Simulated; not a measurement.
**AlNH (doublet): the correlation ladder at scale of all distances = 1.992, cc-pVDZ**

Aim: climb from Hartree-Fock through coupled cluster and multireference methods for AlNH (doublet) at one geometry and basis, and see what each rung misses.

Program: an electronic-structure code, Gaussian basis. Level of theory: cc-pVDZ, core rule «outside noble gas», up to 6 orbitals frozen. These are calculated values, not measurements.

Plan: UHF; CCSD(T) on ROHF; CCSD(T) on UHF; CISD; CCSDT(Q) on UHF; CASSCF and MRCISD+Q, 3 electrons in 3 orbitals; CASSCF and NEVPT2, 3 electrons in 3 orbitals; CASSCF and MRCISD+Q, 9 electrons in 9 orbitals; CASSCF and NEVPT2, 9 electrons in 9 orbitals.

23 further runs of the same task are left out: 3 for a known fault of the program, 1 for a mislabelled method, 18 that didn't finish, 1 set aside as unsound or not needed.

### 1 The geometry

The geometry derives from a PBE0/def2-TZVP stationary point (not a proven minimum). All distances are scaled together.

3 atoms, charge 0, spin multiplicity 2.

Atoms are counted from 1 here; the program's logs count them from 0.

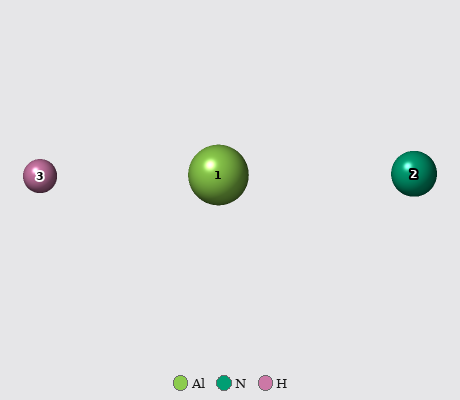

The structure; aluminium green, nitrogen teal, hydrogen pink; atoms are numbered from 1 in the order of the file.

Coordinates:

```xyz
3
AlHN
Al    0.0000    0.0000    0.1013
N     0.0000    0.0000   -3.3501
H     0.0000    0.0000    3.2488
```

In the tables R marks a restricted open-shell determinant and U an unrestricted one; 'pair' is the active space of 3 electrons in 3 orbitals; 'valence' is the active space of 9 electrons in 9 orbitals; energies count from the table's Hartree-Fock row.

### 2 UHF

File in.yaml:

```yaml
crystal:
  periodic: [false, false, false]
  atoms:
    - {symbol: Al, position_ang: [0.000000, 0.000000, 0.101259]}
    - {symbol: N, position_ang: [0.000000, 0.000000, -3.350068]}
    - {symbol: H, position_ang: [0.000000, 0.000000, 3.248809]}
basis:
  gaussian: {orbitals: cc-pVDZ}
magnetization: {spin_polarized: true, initial_magnetization: 1}
hamiltonian: {xc: hf}
output: {orbitals: {seedname: orbitals}}
```

Run with:

```
dft run in.yaml --threads 1 --pin off --events-out ev --progress --plain --max-ram 2393MiB
```

Standard output:

```text
Functional definition: HF
  name "HF"
  cite "Fock, Z. Phys. 61, 126 (1930) doi:10.1007/BF01340294"
  parent pbe
  exchange = exact_x
  correlation = 0
360 factors; integrals over basis functions are off by at most 8.0e-4 eV
mean field evaluation 1: about -8062.8723 eV, gradient 2.8e1 eV
mean field evaluation 2: about -8062.8775 eV, gradient 2.8e1 eV
mean field evaluation 4: about -8070.2824 eV, gradient 1.1e1 eV
mean field evaluation 8: about -8071.7276 eV, gradient 2.4e0 eV
mean field evaluation 16: about -8075.3254 eV, gradient 2.7e-1 eV
mean field evaluation 32: about -8075.2228 eV, gradient 3.6e-1 eV
mean field evaluation 64: about -8067.0181 eV, gradient 1.3e1 eV
mean field evaluation 96: about -8075.0193 eV, gradient 2.6e-1 eV
mean field evaluation 128: about -8067.1632 eV, gradient 1.2e1 eV
mean field evaluation 160: about -8073.8592 eV, gradient 6.0e-1 eV
mean field evaluation 192: about -8072.9555 eV, gradient 9.8e-1 eV
mean field evaluation 224: about -8007.3445 eV, gradient 6.5e1 eV
mean field evaluation 256: about -8066.6319 eV, gradient 1.6e1 eV
mean field evaluation 288: about -8073.8697 eV, gradient 6.0e-3 eV
mean field evaluation 320: about -8071.1802 eV, gradient 5.7e0 eV
mean field -8075.35368791 eV, -296.7637743593 hartree, gradient 1.1e-5 eV, S^2 2.774418; 9 other end points of the search recorded, 0 dependent functions left out
reference -8075.35368791 eV, -296.7637743593 hartree; 11, 10 occupied and 26, 27 virtual orbitals, 360 factors
Total energy: -8075.35368791 eV, -296.7637743593 hartree
```

Wall time 1.2 s (1 thread of Arm Neoverse V1, shared host).

From the report: ⟨S²⟩ of the determinant 2.774 (pure doublet: 0.75). The determinant is far from a pure spin state, so its energy mixes those of several spin states (harmless only where they are near-degenerate, as at dissociation).

### 3 CCSD(T) on ROHF

in.yaml, as its differences from that of step 2:

```diff
@@ -8,4 +8,3 @@
   gaussian: {orbitals: cc-pVDZ}
-magnetization: {spin_polarized: true, initial_magnetization: 1}
-hamiltonian: {xc: hf}
-output: {orbitals: {seedname: orbitals}}
+magnetization: {spin_polarized: false, initial_magnetization: 1}
+correlation: {method: ccsd_t, electrons: outside_noble_gas}
```

Same command.

Standard output, shortened:

```text
Functional definition: HF
  name "HF"
  cite "Fock, Z. Phys. 61, 126 (1930) doi:10.1007/BF01340294"
  parent pbe
[...]
360 factors; integrals over basis functions are off by at most 8.0e-4 eV
[...]
mean field -8070.85572610 eV, -296.5984773116 hartree, gradient 1.7e-6 eV, S^2 0.750000; 18 other end points of the search recorded, 0 dependent functions left out
[...]
determinant -8070.85572610 eV, -296.5984773116 hartree, with singles and doubles -8076.48022989 eV, -296.8051740134 hartree
determinant -8070.79862599 eV, -296.5963789213 hartree, with singles and doubles -8076.21958393 eV, -296.7955954513 hartree
determinant -8070.78875691 eV, -296.5960162392 hartree, with singles and doubles -8076.31921623 eV, -296.7992568708 hartree
determinant -8069.96601322 eV, -296.5657809666 hartree, with singles and doubles -8075.89813723 eV, -296.7837825030 hartree
determinant -8069.23632645 eV, -296.5389654724 hartree, with singles and doubles -8076.18400124 eV, -296.7942878115 hartree
[...]
determinant -8070.78875691 eV, -296.5960162392 hartree, with singles and doubles -8076.48956437 eV, -296.8055170492 hartree
determinant -8069.23632645 eV, -296.5389654724 hartree, with singles and doubles -8076.39194667 eV, -296.8019296652 hartree
unrestricted determinant -8075.35368791 eV, -296.7637743593 hartree, S^2 2.7744
6 core orbitals not correlated: weight in the atoms' cores, before any rotation towards them, 1.000 or more for the frozen orbitals, at most 0.000 for the correlated occupied ones
reference -8070.85572610 eV, -296.5984773116 hartree; 5, 4 occupied and 26, 27 virtual orbitals, 360 factors
second order -3.87458762 eV of doubles, -0.06951344 eV of singles
cycle   1  -5.75845098 eV  change   -5.0e-6 eV  update   6.4e-6
perturbative correction -0.35423600 eV, -0.0130179328 hartree
WARN: in the space of 8 natural orbitals, full CI finds another state of this spin 0.557 eV below this run's state, or below the method's energy where it doesn't find this run's state
WARN: the results are in doubt because among natural orbitals full CI differs from the method by -1.081 eV
Total energy: -8076.96841308 eV, -296.8231144148 hartree
In doubt: among natural orbitals full CI differs from the method by -1.081 eV
```

Run time: 6.5 s. Hardware: 1 thread of Arm Neoverse V1, shared host.

From the report: correlation -6.1127 eV; T1 0.083; largest double amplitude 0.29. Mind the lines of doubt at the end of the log.

### 4 CCSD(T) on UHF

in.yaml, as its differences from that of step 3:

```diff
@@ -8,3 +8,3 @@
   gaussian: {orbitals: cc-pVDZ}
-magnetization: {spin_polarized: false, initial_magnetization: 1}
+magnetization: {spin_polarized: true, initial_magnetization: 1}
 correlation: {method: ccsd_t, electrons: outside_noble_gas}
```

Launched as before.

Standard output, shortened:

```text
Functional definition: HF
  name "HF"
  cite "Fock, Z. Phys. 61, 126 (1930) doi:10.1007/BF01340294"
  parent pbe
[...]
360 factors; integrals over basis functions are off by at most 8.0e-4 eV
[...]
mean field -8075.35368791 eV, -296.7637743593 hartree, gradient 6.0e-6 eV, S^2 2.774417; 33 other end points of the search recorded, 0 dependent functions left out
determinant -8075.35368791 eV, -296.7637743593 hartree, with singles and doubles -8079.03773618 eV, -296.8991606360 hartree
determinant -8075.02602909 eV, -296.7517331199 hartree, with singles and doubles -8078.81528059 eV, -296.8909855441 hartree
determinant -8073.91915636 eV, -296.7110562974 hartree, with singles and doubles -8078.30202251 eV, -296.8721236576 hartree
determinant -8073.86970157 eV, -296.7092388671 hartree, with singles and doubles -8078.27643483 eV, -296.8711833276 hartree
[...]
determinant -8071.89276532 eV, -296.6365878001 hartree, with singles and doubles -8076.39188638 eV, -296.8019274495 hartree
determinant -8071.63982167 eV, -296.6272922924 hartree, with singles and doubles -8076.85690144 eV, -296.8190164376 hartree
determinant -8075.35368791 eV, -296.7637743593 hartree, with singles and doubles -8079.03766497 eV, -296.8991580191 hartree
determinant -8075.02602909 eV, -296.7517331199 hartree, with singles and doubles -8078.82536382 eV, -296.8913560961 hartree
6 core orbitals not correlated: weight in the atoms' cores, before any rotation towards them, 1.000 or more for the frozen orbitals, at most 0.000 for the correlated occupied ones
reference -8075.35368791 eV, -296.7637743593 hartree; 5, 4 occupied and 26, 27 virtual orbitals, 360 factors
second order -2.79145168 eV of doubles, -0.00000000 eV of singles
cycle   1  -3.68397833 eV  change   -1.3e-6 eV  update   7.3e-6
perturbative correction -0.04174749 eV, -0.0015341920 hartree
Total energy: -8079.07941373 eV, -296.9006922577 hartree
```

Wall time 8 s (1 thread of Arm Neoverse V1, shared host).

From the report: ⟨S²⟩ of the determinant 2.774 (pure doublet: 0.75); correlation -3.7257 eV; T1 0.014; largest double amplitude 0.10. The determinant is far from a pure spin state, so its energy mixes those of several spin states (harmless only where they are near-degenerate, as at dissociation).

### 5 CISD

in.yaml, as its differences from that of step 4:

```diff
@@ -8,3 +8,3 @@
   gaussian: {orbitals: cc-pVDZ}
-magnetization: {spin_polarized: true, initial_magnetization: 1}
-correlation: {method: ccsd_t, electrons: outside_noble_gas}
+magnetization: {spin_polarized: false, initial_magnetization: 1}
+correlation: {active_space: {ras: {orbitals: [4, 1, 26], electrons: 9, max_holes: 2, max_particles: 2}, fixed_orbitals: true}}
```

Same command.

Standard output, shortened:

```text
Functional definition: HF
  name "HF"
  cite "Fock, Z. Phys. 61, 126 (1930) doi:10.1007/BF01340294"
  parent pbe
[...]
360 factors; integrals over basis functions are off by at most 8.0e-4 eV
[...]
mean field -8070.85572610 eV, -296.5984773116 hartree, gradient 1.7e-6 eV, S^2 0.750000; 15 other end points of the search recorded, 0 dependent functions left out
reference -8070.85572610 eV, -296.5984773116 hartree; 11, 10 occupied and 26, 27 virtual orbitals, 360 factors
state -8075.78774723 eV, -296.7797257453 hartree
Total energy: -8075.78774723 eV, -296.7797257453 hartree
```

It took 2.4 s on 1 thread of Arm Neoverse V1, shared host.

From the report: 8,097 determinants.

### 6 CCSDT(Q) on UHF

File in.yaml:

```yaml
crystal:
  periodic: [false, false, false]
  atoms:
    - {symbol: Al, position_ang: [0.000000, 0.000000, 0.101259]}
    - {symbol: N, position_ang: [0.000000, 0.000000, -3.350068]}
    - {symbol: H, position_ang: [0.000000, 0.000000, 3.248809]}
basis:
  gaussian: {orbitals: cc-pVDZ}
magnetization: {spin_polarized: true, initial_magnetization: 1}
correlation: {method: ccsdt_q, electrons: outside_noble_gas}
```

Launched as before.

Standard output, shortened:

```text
Functional definition: HF
  name "HF"
  cite "Fock, Z. Phys. 61, 126 (1930) doi:10.1007/BF01340294"
  parent pbe
[...]
641 factors; integrals over basis functions are off by at most 1.0e-7 eV
[...]
mean field -8075.35377758 eV, -296.7637776545 hartree, gradient 6.0e-6 eV, S^2 2.774411; 33 other end points of the search recorded, 0 dependent functions left out
determinant -8075.35377758 eV, -296.7637776545 hartree, with singles and doubles -8079.03783407 eV, -296.8991642335 hartree
determinant -8075.02607296 eV, -296.7517347320 hartree, with singles and doubles -8078.81532696 eV, -296.8909872480 hartree
determinant -8073.91923745 eV, -296.7110592774 hartree, with singles and doubles -8078.30208124 eV, -296.8721258157 hartree
determinant -8073.86975634 eV, -296.7092408801 hartree, with singles and doubles -8078.27647995 eV, -296.8711849857 hartree
[...]
determinant -8071.63986281 eV, -296.6272938042 hartree, with singles and doubles -8076.85693917 eV, -296.8190178241 hartree
determinant -8075.35377758 eV, -296.7637776545 hartree, with singles and doubles -8079.03776240 eV, -296.8991615998 hartree
determinant -8075.02607296 eV, -296.7517347320 hartree, with singles and doubles -8078.82540608 eV, -296.8913576491 hartree
6 core orbitals not correlated: weight in the atoms' cores, before any rotation towards them, 1.000 or more for the frozen orbitals, at most 0.000 for the correlated occupied ones
reference -8075.35377758 eV, -296.7637776545 hartree; 5, 4 occupied and 26, 27 virtual orbitals, 641 factors
second order -2.79146922 eV of doubles, -0.00000000 eV of singles
cycle   1  -3.41132220 eV  change   -6.2e-1 eV  update   7.1e-2
[...]
cycle 130  -3.74199673 eV  change   -1.6e-7 eV  update   4.8e-7
perturbative correction -0.00161604 eV, -0.0000593884 hartree
Total energy: -8079.09739034 eV, -296.9013528862 hartree
```

Wall time 33 s (1 thread of Arm Neoverse V1, shared host).

From the report: ⟨S²⟩ of the determinant 2.774 (pure doublet: 0.75); correlation -3.7436 eV; T1 0.014; largest double amplitude 0.11. The determinant is far from a pure spin state, so its energy mixes those of several spin states (harmless only where they are near-degenerate, as at dissociation).

(Part 1 of 2 ends here.)
